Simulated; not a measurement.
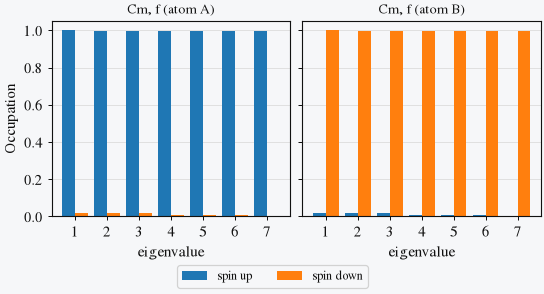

Simulated data, not a measurement (program: the program).

Eigenvalues of the local occupation matrix of the f shell, one panel for each unlike atom (Löwdin-orthogonalised atomic projectors).

Input of the run:

```
crystal:
  lattice:
    - [2.95893902, 2.95893902, 5.91787803]
    - [-2.95893902, 2.95893902, 0.0]
    - [2.95893902, 2.95893902, 0.0]
  atoms:
    - { symbol: Cm, position: [0.0, 0.5, 0.5], spin: 7.0 }
    - { symbol: Cm, position: [0.5, 0.0, 0.5], spin: -7.0 }
    - { symbol: As, position: [0.0, 0.0, 0.0] }
    - { symbol: As, position: [0.5, 0.5, 0.0] }
  symmetry: { detect: false, time_reversal: true }
kpoints:
  mp_grid: { grid: [6, 6, 6], shift: [0, 0, 0] }
magnetization:
  spin_polarized: true
scf:
  occupations: { method: fermi_dirac }
  lower_state_search: "off"
  max_iter: 200
hamiltonian:
  pseudopotentials: { kind: paw }
  xc: pbe
  hubbard:
    projectors: all-electron-ortho-atomic
    sites: [{ species: Cm, l: f, u_eff: 3.49 }]
basis:
  ecutwfc: 420
  fft_grid_basis: typed
output:
  forces: true
  stress: true
  eigenvalues: true
  bader: true
  populations: true
  elf: true
  write_potential: true
  volumetric_format: npy
  dos:
    e_range: [-12, 8]
    de: 0.05
    projected: { site_lists: { As: [As], Cm: [Cm] } }
checkpoint:
  read: saved_state
```

Q: How many states of the shell are filled, counting eigenvalues over 0.6?

A: Counting eigenvalues over 0.6 as filled, Cm (atom A) has 7 filled f states (f⁷), 7 up and 0 down; the eigenvalues sum to 7.1; Cm (atom B) has 7 filled f states (f⁷), 0 up and 7 down; the eigenvalues sum to 7.1.

This magnetic state lies 5 meV an atom above the lowest one found. Spin-orbit coupling is left out, which matters for Cm.

Cost: the run behind this (4 atoms in its input) took 6 min (wall time) on one thread (processor not recorded). The program was a development build.
